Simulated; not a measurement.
# How the magnetic order of Cr₂CdSe₄ melts

Cr₂CdSe₄, cubic, space group Fd3̄m (No. 227), with a = 10.740 Å. Classical Heisenberg spins (864 of them), simulated by Monte Carlo with exchange couplings computed with PBEsol with a Hubbard term (U − J = 3.5 eV on Cr, a chosen value on which the result depends).

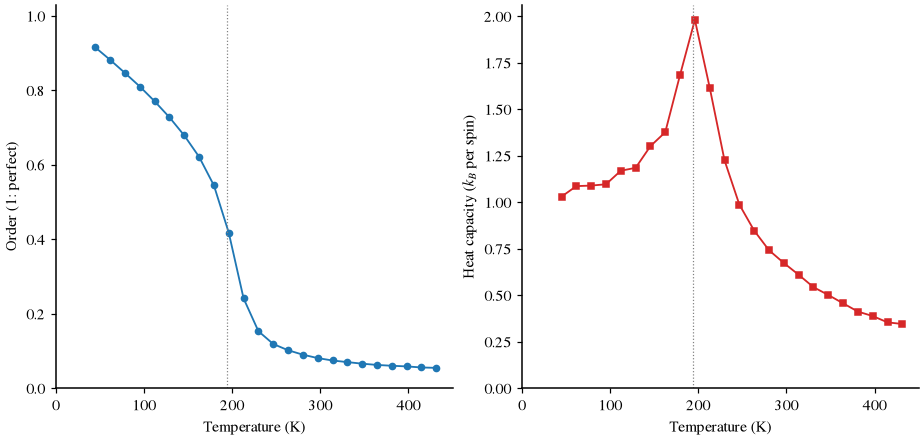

The heat capacity peaks near 194 K, where the ferromagnetic order breaks down; the grid of temperatures makes this uncertain by some 17 K. Mean-field theory with the same couplings puts the transition at 366 K, about 90 % higher, because it leaves out the fluctuations of neighbouring spins. Couplings and temperature belong to the order that was computed; the real material may order differently. Above the peak a little order remains because the simulated piece of crystal is finite, and the scatter of the points is statistical. Towards low temperature the heat capacity tends to one k_B per spin, not to zero: the spins are classical vectors.

Run time: 42 min on 4 threads of Arm Neoverse V2, shared host (SCF, exchange couplings and bands, from a saved state, PBEsol+U, spin-polarised, Cr2CdSe4, 14 atoms, k-mesh 6×6×6, cutoff 420 eV). The earlier runs whose files it reads are not counted.
